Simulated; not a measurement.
# NaMoH4: one candidate of a structure search, part 2 of 4

The task: take a trial cell of NaMoH4 to zero force and stress.

DFT PBE, scalar-relativistic, plane waves, PAW. The steps go on from the part before.

## (3) A loose first relaxation

input.yaml reads:

```yaml
crystal:
  lattice:
    - [0.0, 3.21139019, 3.21139019]
    - [3.21139019, 0.0, 3.21139019]
    - [3.21139019, 3.21139019, 0.0]
  atoms:
    - { symbol: Na, position: [0.5, 0.5, 0.5] }
    - { symbol: H, position: [0.37211287, 0.87596238, 0.87596238] }
    - { symbol: H, position: [0.87596238, 0.37211287, 0.87596238] }
    - { symbol: H, position: [0.87596238, 0.87596238, 0.37211287] }
    - { symbol: H, position: [0.87596238, 0.87596238, 0.87596238] }
    - { symbol: Mo, position: [0.25, 0.25, 0.25] }
basis:
  ecutwfc: 420
kpoints:
  mp_grid: { grid: [6, 6, 6] }
hamiltonian:
  xc: pbe
scf:
  occupations: { method: gaussian, width: 0.1 }
  lower_state_search: "off"
output:
  forces: true
  stress: true
  eigenvalues: true
relax:
  adjacent_minimum: "off"
  f_tol: 0.04
  max_steps: 70
  cell: { stress_tol: 0.4 }
```

Run with:

```
dft run input.yaml --threads 1 --pin off --max-ram 2048MiB --backend cpu --events-out ev --progress --plain --runs-dir out
```

Log:

```text
Warning: RAYON_NUM_THREADS=1 ignored (pool sized by the plan → 1); use --threads N
Engine: dft, aarch64-unknown-linux-gnu
Pseudopotentials: kind: paw
Pseudopotential: Na, paw, valence charge 9, recommended cutoff 420 eV (normal), Na.paw
Pseudopotential: H, paw, valence charge 1, recommended cutoff 420 eV (normal), H.paw
Pseudopotential: Mo, paw, valence charge 14, recommended cutoff 420 eV (normal), Mo.paw
Functional definition: PBE
  parameter kappa = 0.804
  parameter beta = 0.06672455060314922
  exchange = pbe_x(kappa = kappa, mu = beta*pi^2/3)
  correlation = pbe_c(beta = beta)
Crystal: 6 atoms, lattice volume = 66.238 Å³
Basis set: ecut = 420 eV, 1291 PW (Γ), exchange–correlation on 64×64×64 points (8 copies of the dense FFT grid, shifted against one another)
Bands: 20, of which v1, the nominal top of the filled ones, is band 14 counted from 1 (13 counted from 0)
Symmetry: 24 space group operations
Space group: F-43m (ITA 216), of the structure as read, at distance tolerance 4.0e-5 Å
k-points: 16 of 216 (time reversal used)
Non-local potential: Na, projectors of the file, l = 0: 3, l = 1: 2, l = 2: 1
Non-local potential: H, projectors of the file, l = 0: 2, l = 1: 1
Non-local potential: Mo, projectors of the file, l = 0: 3, l = 1: 2, l = 2: 2, l = 3: 1
PAW form: soft (Blöchl's): semilocal exchange-correlation on the pseudo side does not see the compensation charge
PAW one-centre angular grid: Na, 110 points (default); XC on 64 Gauss nodes
PAW one-centre angular grid: H, 110 points (default); XC on 64 Gauss nodes
PAW one-centre angular grid: Mo, 590 points (default); XC on 64 Gauss nodes
Initial density: superposition of atomic densities (neutral atoms: chi_scale 0, normalization atom), corrected by the library's trained network
Initial wavefunctions: pseudopotential atomic-orbital guess
Functional: x = pbe(κ = 0.804, μ = 0.2195149727645171), c = pbe(β = 0.06672455060314922)
SCF iter   1: F=—  HF=-6497.553641 eV  |F-HF|=—  |Δ(HF+E_count)|=         —  Δρ=7.41e-3  dr2=7.17e-2  ethr=1.77e-3  ⟨swp⟩=5.1  Hψ=1334  notcnv=0
preconditioner: auto → Kerker (q_TF=auto, 2.349 Å⁻¹)  [metal: Δε(μ)=0.021 eV  Ē_g=5.232 eV  σ=0.100 eV  W_gap=0.12  n_scr=14 (ndim 8)  ℏωp=15.1 eV  f_vac=0.000  D(μ)=6.44/eV (n_scr^D=64)]
SCF iter   2: F=—  HF=-6497.547576 eV  |F-HF|=—  |Δ(HF+E_count)|=   6.06e-3  Δρ=3.73e-3  dr2=1.89e-2  ethr=2.66e-4  ⟨swp⟩=1.0  Hψ=448  notcnv=0
SCF iter   3: F=—  HF=-6497.545063 eV  |F-HF|=—  |Δ(HF+E_count)|=   2.51e-3  Δρ=7.86e-4  dr2=8.20e-4  ethr=7.00e-5  ⟨swp⟩=1.8  Hψ=322  notcnv=0  defer=2
SCF iter   4: F=—  HF=-6497.544858 eV  |F-HF|=—  |Δ(HF+E_count)|=   2.05e-4  Δρ=3.31e-4  dr2=7.19e-5  ethr=3.04e-6  ⟨swp⟩=2.1  Hψ=423  notcnv=0  defer=2
SCF iter   5: F=—  HF=-6497.544837 eV  |F-HF|=—  |Δ(HF+E_count)|=   2.15e-5  Δρ=7.92e-5  dr2=4.17e-6  ethr=2.66e-7  ⟨swp⟩=2.2  Hψ=451  notcnv=0  defer=2
SCF iter   6: F=—  HF=-6497.544838 eV  |F-HF|=—  |Δ(HF+E_count)|=   1.64e-6  Δρ=2.23e-5  dr2=2.56e-7  ethr=1.54e-8  ⟨swp⟩=2.0  Hψ=432  notcnv=0  defer=2
SCF iter   7: F=-6497.544839 eV  HF=-6497.544839 eV  |F-HF|=3.92e-9  |Δ(HF+E_count)|=   1.94e-7  Δρ=3.83e-6  dr2=7.15e-9  ethr=3.70e-10  ⟨swp⟩=7.6  Hψ=1248  notcnv=0
SCF 1 converged in 7 iterations: F = -6497.544839 eV  dr2 = 7.15e-9
relax step   1: F+E_penalty+E_count = -6497.54483861 eV  Δ(F+E_penalty+E_count) = +0.000e0 eV  max|allowed force component| = 1.784e-1 eV/Å  Δτ_max = 0.0000 Å  P = -15.083 GPa  Ω = 66.238 Å³  (7 SCF iters, dr2 threshold 1.00e-7 eV, accepted)
Crystal: 6 atoms, lattice volume = 57.016 Å³
Basis set: ecut = 420 eV, 1139 PW (Γ), exchange–correlation on 64×64×64 points (8 copies of the dense FFT grid, shifted against one another)
Initial density: handed on by an earlier stage of this run
Initial wavefunctions: those handed on with the density
iter 1 solved again at ethr=8.32e-4 eV; its pass at ethr=3.10e-3 eV (dr2=2.25e-1 eV) is discarded
SCF iter   1: F=—  HF=-6498.415450 eV  |F-HF|=—  |Δ(HF+E_count)|=         —  Δρ=1.45e-2  dr2=2.26e-1  ethr=8.32e-4  ⟨swp⟩=1.0  Hψ=1746  notcnv=0
preconditioner: auto → Kerker (q_TF=auto, 2.409 Å⁻¹)  [metal: Δε(μ)=0.017 eV  Ē_g=6.056 eV  σ=0.100 eV  W_gap=0.10  n_scr=14 (ndim 8)  ℏωp=16.3 eV  f_vac=0.000  D(μ)=5.17/eV (n_scr^D=58)]
SCF iter   2: F=—  HF=-6498.391138 eV  |F-HF|=—  |Δ(HF+E_count)|=   2.43e-2  Δρ=8.13e-3  dr2=7.08e-2  ethr=8.32e-4  ⟨swp⟩=1.0  Hψ=320  notcnv=0
SCF iter   3: F=—  HF=-6498.380917 eV  |F-HF|=—  |Δ(HF+E_count)|=   1.02e-2  Δρ=7.51e-4  dr2=2.15e-4  ethr=2.62e-4  ⟨swp⟩=1.4  Hψ=328  notcnv=0
SCF iter   4: F=—  HF=-6498.381069 eV  |F-HF|=—  |Δ(HF+E_count)|=   1.52e-4  Δρ=2.05e-4  dr2=2.14e-5  ethr=7.98e-7  ⟨swp⟩=2.1  Hψ=560  notcnv=0  defer=1
SCF iter   5: F=—  HF=-6498.381067 eV  |F-HF|=—  |Δ(HF+E_count)|=   2.17e-6  Δρ=6.16e-5  dr2=2.84e-6  ethr=7.93e-8  ⟨swp⟩=2.0  Hψ=424  notcnv=0  defer=1
SCF iter   6: F=-6498.381067 eV  HF=-6498.381067 eV  |F-HF|=2.82e-7  |Δ(HF+E_count)|=   1.19e-7  Δρ=2.05e-5  dr2=4.60e-7  ethr=2.22e-9  ⟨swp⟩=5.8  Hψ=1380  notcnv=0
SCF 2 converged in 6 iterations: F = -6498.381067 eV  dr2 = 4.60e-7
relax step   2: F+E_penalty+E_count = -6498.38106652 eV  Δ(F+E_penalty+E_count) = -8.362e-1 eV  max|allowed force component| = 1.417e-1 eV/Å  Δτ_max = 0.0406 Å  P = -11.526 GPa  Ω = 57.016 Å³  energy of the carried Pulay correction = +6.079e-3 eV  (6 SCF iters, dr2 threshold 6.00e-7 eV, accepted)
Crystal: 6 atoms, lattice volume = 48.695 Å³
Basis set: ecut = 420 eV, 941 PW (Γ), exchange–correlation on 64×64×64 points (8 copies of the dense FFT grid, shifted against one another)
iter 1 solved again at ethr=6.02e-4 eV; its pass at ethr=3.10e-3 eV (dr2=1.63e-1 eV) is discarded
SCF iter   1: F=—  HF=-6498.852445 eV  |F-HF|=—  |Δ(HF+E_count)|=         —  Δρ=1.44e-2  dr2=1.64e-1  ethr=6.02e-4  ⟨swp⟩=1.0  Hψ=1787  notcnv=0
preconditioner: auto → Kerker (q_TF=auto, 2.473 Å⁻¹)  [metal: Δε(μ)=0.053 eV  Ē_g=7.024 eV  σ=0.100 eV  W_gap=0.28  n_scr=14 (ndim 8)  ℏωp=17.6 eV  f_vac=0.000  D(μ)=4.24/eV (n_scr^D=58)]
SCF iter   2: F=—  HF=-6498.833165 eV  |F-HF|=—  |Δ(HF+E_count)|=   1.93e-2  Δρ=8.47e-3  dr2=5.65e-2  ethr=6.02e-4  ⟨swp⟩=1.0  Hψ=320  notcnv=0
SCF iter   3: F=—  HF=-6498.823401 eV  |F-HF|=—  |Δ(HF+E_count)|=   9.76e-3  Δρ=7.65e-4  dr2=3.01e-4  ethr=2.09e-4  ⟨swp⟩=1.2  Hψ=323  notcnv=0
SCF iter   4: F=—  HF=-6498.823436 eV  |F-HF|=—  |Δ(HF+E_count)|=   3.59e-5  Δρ=2.14e-4  dr2=3.54e-5  ethr=1.12e-6  ⟨swp⟩=2.9  Hψ=583  notcnv=0
SCF iter   5: F=—  HF=-6498.823424 eV  |F-HF|=—  |Δ(HF+E_count)|=   1.20e-5  Δρ=9.69e-5  dr2=5.37e-6  ethr=1.31e-7  ⟨swp⟩=2.0  Hψ=472  notcnv=0
SCF iter   6: F=-6498.823422 eV  HF=-6498.823422 eV  |F-HF|=2.80e-7  |Δ(HF+E_count)|=   2.01e-6  Δρ=2.78e-5  dr2=4.86e-7  ethr=2.22e-9  ⟨swp⟩=4.2  Hψ=1369  notcnv=0
SCF 3 converged in 6 iterations: F = -6498.823422 eV  dr2 = 4.86e-7
relax step   3: F+E_penalty+E_count = -6498.82342217 eV  Δ(F+E_penalty+E_count) = -4.424e-1 eV  max|allowed force component| = 5.465e-2 eV/Å  Δτ_max = 0.0484 Å  P = -2.720 GPa  Ω = 48.695 Å³  energy of the carried Pulay correction = +1.240e-2 eV  (6 SCF iters, dr2 threshold 6.00e-7 eV, accepted)
Crystal: 6 atoms, lattice volume = 46.716 Å³
iter 1 solved again at ethr=3.29e-5 eV; its pass at ethr=3.10e-3 eV (dr2=8.90e-3 eV) is discarded
SCF iter   1: F=—  HF=-6498.841449 eV  |F-HF|=—  |Δ(HF+E_count)|=         —  Δρ=3.69e-3  dr2=8.80e-3  ethr=3.29e-5  ⟨swp⟩=1.0  Hψ=1799  notcnv=0
preconditioner: auto → Kerker (q_TF=auto, 2.490 Å⁻¹)  [metal: Δε(μ)=0.028 eV  Ē_g=7.293 eV  σ=0.100 eV  W_gap=0.15  n_scr=14 (ndim 8)  ℏωp=18.0 eV  f_vac=0.000  D(μ)=3.99/eV (n_scr^D=58)]
SCF iter   2: F=—  HF=-6498.840389 eV  |F-HF|=—  |Δ(HF+E_count)|=   1.06e-3  Δρ=2.23e-3  dr2=3.35e-3  ethr=3.26e-5  ⟨swp⟩=1.0  Hψ=320  notcnv=0
SCF iter   3: F=—  HF=-6498.839663 eV  |F-HF|=—  |Δ(HF+E_count)|=   7.26e-4  Δρ=2.58e-4  dr2=5.32e-5  ethr=1.24e-5  ⟨swp⟩=1.9  Hψ=334  notcnv=0
SCF iter   4: F=—  HF=-6498.839649 eV  |F-HF|=—  |Δ(HF+E_count)|=   1.39e-5  Δρ=8.27e-5  dr2=4.75e-6  ethr=1.97e-7  ⟨swp⟩=2.0  Hψ=395  notcnv=0
iter 5 did not close the SCF: its close was put off for the readings that it lacked (scf_convergence_deferred on its scf_iter line)
SCF iter   5: F=-6498.839648 eV  HF=-6498.839648 eV  |F-HF|=2.73e-7  |Δ(HF+E_count)|=   9.90e-7  Δρ=3.37e-5  dr2=3.12e-7  ethr=1.76e-8  ⟨swp⟩=2.0  Hψ=487  notcnv=0
SCF iter   6: F=-6498.839648 eV  HF=-6498.839648 eV  |F-HF|=3.14e-9  |Δ(HF+E_count)|=   1.15e-7  Δρ=7.27e-6  dr2=1.65e-8  ethr=1.16e-9  ⟨swp⟩=2.7  Hψ=1113  notcnv=0
SCF 4 converged in 6 iterations: F = -6498.839648 eV  dr2 = 1.65e-8
relax step   4: F+E_penalty+E_count = -6498.83964766 eV  Δ(F+E_penalty+E_count) = -1.623e-2 eV  max|allowed force component| = 3.381e-2 eV/Å  Δτ_max = 0.0407 Å  P = +0.983 GPa  Ω = 46.716 Å³  energy of the carried Pulay correction = +1.405e-2 eV  (6 SCF iters, dr2 threshold 6.00e-7 eV, accepted)
Crystal: 6 atoms, lattice volume = 47.168 Å³
iter 1 solved again at ethr=1.61e-6 eV; its pass at ethr=3.10e-3 eV (dr2=4.34e-4 eV) is discarded
SCF iter   1: F=—  HF=-6498.842343 eV  |F-HF|=—  |Δ(HF+E_count)|=         —  Δρ=9.12e-4  dr2=4.41e-4  ethr=1.61e-6  ⟨swp⟩=2.2  Hψ=1666  notcnv=0
preconditioner: auto → Kerker (q_TF=auto, 2.486 Å⁻¹)  [metal: Δε(μ)=0.050 eV  Ē_g=7.207 eV  σ=0.100 eV  W_gap=0.27  n_scr=14 (ndim 8)  ℏωp=17.9 eV  f_vac=0.000  D(μ)=4.00/eV (n_scr^D=58)]
SCF iter   2: F=—  HF=-6498.842291 eV  |F-HF|=—  |Δ(HF+E_count)|=   5.24e-5  Δρ=5.61e-4  dr2=1.88e-4  ethr=1.61e-6  ⟨swp⟩=1.0  Hψ=320  notcnv=0
SCF iter   3: F=—  HF=-6498.842241 eV  |F-HF|=—  |Δ(HF+E_count)|=   5.00e-5  Δρ=8.32e-5  dr2=4.93e-6  ethr=6.95e-7  ⟨swp⟩=2.0  Hψ=357  notcnv=0
iter 4 did not close the SCF: its close was put off for the readings that it lacked (scf_convergence_deferred on its scf_iter line)
SCF iter   4: F=-6498.842239 eV  HF=-6498.842239 eV  |F-HF|=1.74e-7  |Δ(HF+E_count)|=   1.35e-6  Δρ=2.44e-5  dr2=3.33e-7  ethr=1.83e-8  ⟨swp⟩=2.1  Hψ=385  notcnv=0
iter 5 did not close the SCF: its close was put off for the readings that it lacked (scf_convergence_deferred on its scf_iter line)
SCF iter   5: F=-6498.842239 eV  HF=-6498.842239 eV  |F-HF|=9.46e-9  |Δ(HF+E_count)|=   1.29e-9  Δρ=7.59e-6  dr2=1.60e-8  ethr=1.23e-9  ⟨swp⟩=2.0  Hψ=506  notcnv=0
SCF iter   6: F=-6498.842239 eV  HF=-6498.842239 eV  |F-HF|=9.82e-11  |Δ(HF+E_count)|=   1.78e-9  Δρ=2.13e-6  dr2=1.45e-9  ethr=5.92e-11  ⟨swp⟩=1.6  Hψ=904  notcnv=0
SCF 5 converged in 6 iterations: F = -6498.842239 eV  dr2 = 1.45e-9
relax step   5: F+E_penalty+E_count = -6498.84223933 eV  Δ(F+E_penalty+E_count) = -2.592e-3 eV  max|allowed force component| = 4.850e-3 eV/Å  Δτ_max = 0.0179 Å  P = +0.015 GPa  Ω = 47.168 Å³  energy of the carried Pulay correction = +1.367e-2 eV  (6 SCF iters, dr2 threshold 6.00e-7 eV, accepted)
Basis set: ecut = 420 eV, 941 PW (Γ), exchange–correlation on 60×60×60 points (8 copies of the dense FFT grid, shifted against one another)
Initial wavefunctions: pseudopotential atomic-orbital guess (no wavefunctions were taken with the density)
iter 1 solved again at ethr=7.61e-8 eV; its pass at ethr=3.10e-3 eV (dr2=2.06e-5 eV) is discarded
SCF iter   1: F=—  HF=-6498.835279 eV  |F-HF|=—  |Δ(HF+E_count)|=         —  Δρ=5.81e-4  dr2=1.88e-5  ethr=7.61e-8  ⟨swp⟩=2.6  Hψ=2204  notcnv=0
preconditioner: auto → Kerker (q_TF=auto, 2.486 Å⁻¹)  [metal: Δε(μ)=0.050 eV  Ē_g=7.209 eV  σ=0.100 eV  W_gap=0.26  n_scr=14 (ndim 8)  ℏωp=17.9 eV  f_vac=0.000  D(μ)=4.01/eV (n_scr^D=58)]
SCF iter   2: F=—  HF=-6498.835343 eV  |F-HF|=—  |Δ(HF+E_count)|=   6.41e-5  Δρ=3.06e-4  dr2=5.16e-6  ethr=6.95e-8  ⟨swp⟩=2.6  Hψ=438  notcnv=0
SCF iter   3: F=—  HF=-6498.835371 eV  |F-HF|=—  |Δ(HF+E_count)|=   2.76e-5  Δρ=1.87e-5  dr2=4.20e-8  ethr=1.91e-8  ⟨swp⟩=2.0  Hψ=394  notcnv=0
SCF iter   4: F=—  HF=-6498.835373 eV  |F-HF|=—  |Δ(HF+E_count)|=   2.06e-6  Δρ=3.78e-6  dr2=5.83e-9  ethr=1.56e-10  ⟨swp⟩=2.0  Hψ=496  notcnv=0
iter 5 did not close the SCF: its close was put off for the readings that it lacked (scf_convergence_deferred on its scf_iter line)
SCF iter   5: F=-6498.835373 eV  HF=-6498.835373 eV  |F-HF|=7.19e-11  |Δ(HF+E_count)|=  4.49e-10  Δρ=6.48e-7  dr2=2.51e-10  ethr=2.16e-11  ⟨swp⟩=1.6  Hψ=369  notcnv=0
SCF iter   6: F=-6498.835373 eV  HF=-6498.835373 eV  |F-HF|=1.27e-11  |Δ(HF+E_count)|=  6.18e-11  Δρ=2.22e-7  dr2=3.28e-11  ethr=1.00e-12  ⟨swp⟩=2.0  Hψ=892  notcnv=0
SCF 6 converged in 6 iterations: F = -6498.835373 eV  dr2 = 3.28e-11
relax step   6: F+E_penalty+E_count = -6498.83537275 eV  Δ(F+E_penalty+E_count) = +6.867e-3 eV  max|allowed force component| = 5.757e-3 eV/Å  Δτ_max = 0.0000 Å  P = -0.096 GPa  Ω = 47.168 Å³  stress off target by 9.58e-2 GPa  SCF on the basis re-selected at this cell (its energy is not comparable with the rows above)  (6 SCF iters)
basis re-selected at this cell: Δ(F+E_penalty+E_count) = +6.867e-3 eV, ΔP = -0.111 GPa vs the last step (what re-selecting the basis moved, of the pressure what is left beyond the Pulay correction that the steps carried, after the strain that the cell walked since its last selection, with what the two solves' SCF thresholds leave and, on support functions, any second-order correction that the steps lacked; it is no measure of the basis error at this ecutwfc). The dense FFT grid was sized anew with the basis: this SCF ran on 30×30×30 points, the steps before it on 32×32×32, so part of this shift can come from that change (see relax.cell in the input reference). This SCF's stress stands 9.58e-2 GPa from its target on what of the cell is left free (relax.cell.stress_tol is 4.00e-1 GPa) and its largest allowed force component is 5.76e-3 eV/Å (relax.f_tol is 4.00e-2 eV/Å): within both
SCF converged after 6 iterations
Free energy (F): -6498.835373 eV
Harris-Foulkes:  -6498.835373 eV  (|F-HF|=1.27e-11)
Internal energy: -6498.815346 eV  (E = F + TS)
E sigma→0 (E₀):  -6498.825359 eV
Entropy (-TS):   -0.020027 eV (-3.338 meV/atom)
Fermi energy:    9.436805 eV
--- Per-component energies (eV) ---
  E_band       = -362.121183
  E_kinetic    = 611.805577
  E_local      = -2437.269206  (includes V_loc(G=0)·N_el)
  E_nonlocal   = 268.035873
  E_hartree    = 851.340165
  E_xc         = -255.106580
  E_vxc        = -321.421538  (∫ρ·V_xc dr)
  E_paw        = -3466.752995  (= ΣΔE_a)
  E_vpaw       = -185.948831  (= ΣTr[D̂ρ^β])
  E_aug_tail   = -0.003503  (compensation charges beyond the density's cutoff)
  E_ewald      = -2070.864676
  E_smearing   = -0.020027  (= −TS)
  E_closure    = -0.000000  (closes the sum)
  Σ components = -6498.835373   (vs F -6498.835373, Δ=0.00e0)
--- Forces (eV/Å), atoms counted from 1 ---
  atom   1  Na    -0.00000000    -0.00000000    -0.00000000
  atom   2  H      0.00575736    -0.00575736    -0.00575736
  atom   3  H     -0.00575736     0.00575736    -0.00575736
  atom   4  H     -0.00575736    -0.00575736     0.00575736
  atom   5  H      0.00575736     0.00575736     0.00575736
  atom   6  Mo     0.00000000     0.00000000     0.00000000
  max |Σ_I F_I| component: 5.52e-17 eV/Å
--- Stress (GPa, compression-positive) ---
       -0.095759      -0.000000      -0.000000
       -0.000000      -0.095759       0.000000
       -0.000000       0.000000      -0.095759
  P = ⅓ Tr σ = -0.0958 GPa (-0.958 kbar)
--- Band table (eV; the first three rows and the last of 16) ---
  k-point 0: bands = ["-51.5824", "-42.6896", "-25.6967", "-25.6967", "-25.6967", "-14.6649", "-14.6649", "-14.6649", "0.0008", "7.2204", "7.2204", "7.2204", "8.7552", "8.7552", "11.6453", "11.6453", "11.6453", "15.6027", "18.0539", "18.0539"]
  k-point 1: bands = ["-51.5817", "-42.6906", "-25.7032", "-25.6985", "-25.6985", "-14.6680", "-14.6630", "-14.6630", "0.3655", "6.7125", "7.1335", "7.1335", "8.7187", "8.7187", "11.0128", "12.0949", "12.0949", "15.2763", "17.7014", "17.7014"]
  k-point 2: bands = ["-51.5802", "-42.6927", "-25.7161", "-25.7021", "-25.7021", "-14.6731", "-14.6592", "-14.6592", "1.3122", "5.4735", "6.8537", "6.8537", "9.0495", "9.0495", "10.2408", "12.5056", "12.5056", "14.0027", "17.1749", "17.1749"]
  k-point 15: bands = ["-51.5785", "-42.6950", "-25.7237", "-25.7146", "-25.7050", "-14.6807", "-14.6563", "-14.6498", "2.8526", "3.8781", "7.0097", "7.7953", "8.6589", "9.5657", "10.0028", "10.1150", "11.1920", "14.8785", "16.8213", "18.7960"]
--- Relaxed structure (5 steps of the walk, 5 accepted, 1 SCFs on fresh bases) ---
  F+E_penalty+E_count = -6498.83537275 eV   max|allowed force component| = 5.757e-3 eV/Å   (the final SCF, on the basis selected at the relaxed cell)
  cell:  # Å, volume = 47.1681 Å³
    - [2.9425773489972034e-33, 2.867737756246061, 2.867737756246061]
    - [2.867737756246061, 2.4266709306665248e-33, 2.867737756246061]
    - [2.867737756246061, 2.867737756246061, 3.3947916169166874e-33]
  atoms:
    - { symbol: Na, position: [0.5, 0.5, 0.5] }
    - { symbol: H, position: [0.34195551590553197, 0.8860148280314893, 0.8860148280314893] }
    - { symbol: H, position: [0.8860148280314895, 0.3419555159055321, 0.8860148280314892] }
    - { symbol: H, position: [0.8860148280314893, 0.8860148280314893, 0.34195551590553197] }
    - { symbol: H, position: [0.8860148280314893, 0.8860148280314893, 0.8860148280314893] }
    - { symbol: Mo, position: [0.25, 0.25, 0.25] }
```

It took 13 s on 1 thread of Arm Neoverse V2, shared host; peak memory 0.4 GiB.

Relaxation path:

| step | energy from step 1 (eV/cell) | largest force component (eV/Å) | pressure (GPa) | volume (Å³) |
| --- | --- | --- | --- | --- |
| 1 | 0.0000 | 0.1784 | -15.08 | 66.24 |
| 2 | -0.8362 | 0.1417 | -11.53 | 57.02 |
| 3 | -1.2786 | 0.0546 | -2.72 | 48.70 |
| 4 | -1.2948 | 0.0338 | 0.98 | 46.72 |
| 5 | -1.2974 | 0.0049 | 0.01 | 47.17 |
| 6 | -1.2905 | 0.0058 | -0.10 | 47.17 |

Step 1 is the start. Step 6 repeats the geometry before it on a plane-wave basis chosen anew for that cell, so its energy need not be comparable with the rows above.

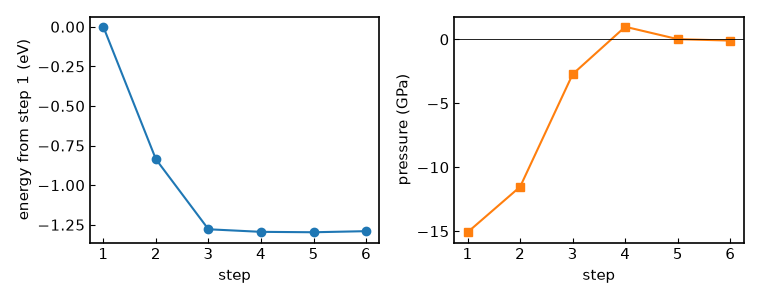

Energy and pressure along the relaxation.

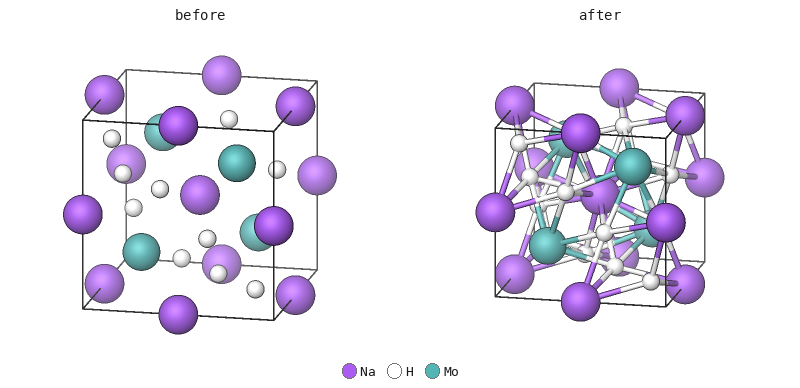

The structure before (left) and after (right) the relaxation, drawn at the same scale.

Lengths and angles in the start's conventional setting:

|  | before | after | change |
| --- | --- | --- | --- |
| a (Å) | 6.423 | 5.735 | -10.7 % |
| b (Å) | 6.423 | 5.735 | -10.7 % |
| c (Å) | 6.423 | 5.735 | -10.7 % |
| volume (Å³/atom) | 11.04 | 7.86 | -28.8 % |
| shortest distance (Å) | 2.253 | 1.849 | -17.9 % |
| space group (0.01 Å) | F-43m | F-43m | same |

Forces and stress were held to the start's 24 operations: a distortion of lower symmetry was not tested.

## (4) Spin check on a coarse mesh

input.yaml reads:

```yaml
crystal:
  lattice:
    - [0.0, 2.8677377562, 2.8677377562]
    - [2.8677377562, 0.0, 2.8677377562]
    - [2.8677377562, 2.8677377562, 0.0]
  atoms:
    - { symbol: Na, position: [0.5, 0.5, 0.5] }
    - { symbol: H, position: [0.113985172, 0.113985172, 0.6580444841] }
    - { symbol: H, position: [0.6580444841, 0.113985172, 0.113985172] }
    - { symbol: H, position: [0.113985172, 0.113985172, 0.113985172] }
    - { symbol: H, position: [0.113985172, 0.6580444841, 0.113985172] }
    - { symbol: Mo, position: [0.75, 0.75, 0.75], spin: 1.0 }
basis:
  ecutwfc: 420
kpoints:
  mp_grid: { grid: [6, 6, 6] }
hamiltonian:
  xc: pbe
scf:
  occupations: { method: gaussian, width: 0.1 }
  lower_state_search: "off"
output:
  forces: true
  stress: true
  eigenvalues: true
  populations: true
magnetization:
  spin_polarized: true
```

Run with:

```
dft run input.yaml --threads 1 --pin off --max-ram 2048MiB --backend cpu --events-out ev --progress --plain --runs-dir out
```

Log (excerpt; [...] marks lines left out):

```text
[...]
SCF converged after 21 iterations
Magnetization: 1.8176 μB (14.4088 up, 12.5912 down)
Absolute magnetization: 2.3348 μB (∫|ρ↑−ρ↓|, with the PAW one-centre terms)
Spin contamination: 0.0725 ħ² per cell (⟨S²⟩ above its minimum at these occupations)
[...]
--- Löwdin populations: 6 sites ---
  site symbol       q [e]    m [muB]
     0     Na      8.4315     0.0144
     1      H      1.1266    -0.0874
     2      H      1.1266    -0.0874
     3      H      1.1266    -0.0874
     4      H      1.1266    -0.0874
     5     Mo     13.9731     2.1541
  spilling = 0.003300 (of n_electrons = 27.000000)
```

Run time: 6.6 s. Hardware: 1 thread of Arm Neoverse V2, shared host; peak memory 0.36 GiB.

Site by site:

```csv
atom,moment in the atom's sphere (μB),Löwdin electrons
Na1,0.04,8.43
H2,-0.06,1.13
H3,-0.06,1.13
H4,-0.06,1.13
H5,-0.06,1.13
Mo6,1.43,13.97
```

The same cell is solved with trial moments on Mo. The largest site moment that stays is 1.43 μB and the cell's total 1.82 μB. The workflow keeps spin only above 0.25 μB on a site, so spin is kept from here on.

(Continued in part 3 of 4.)
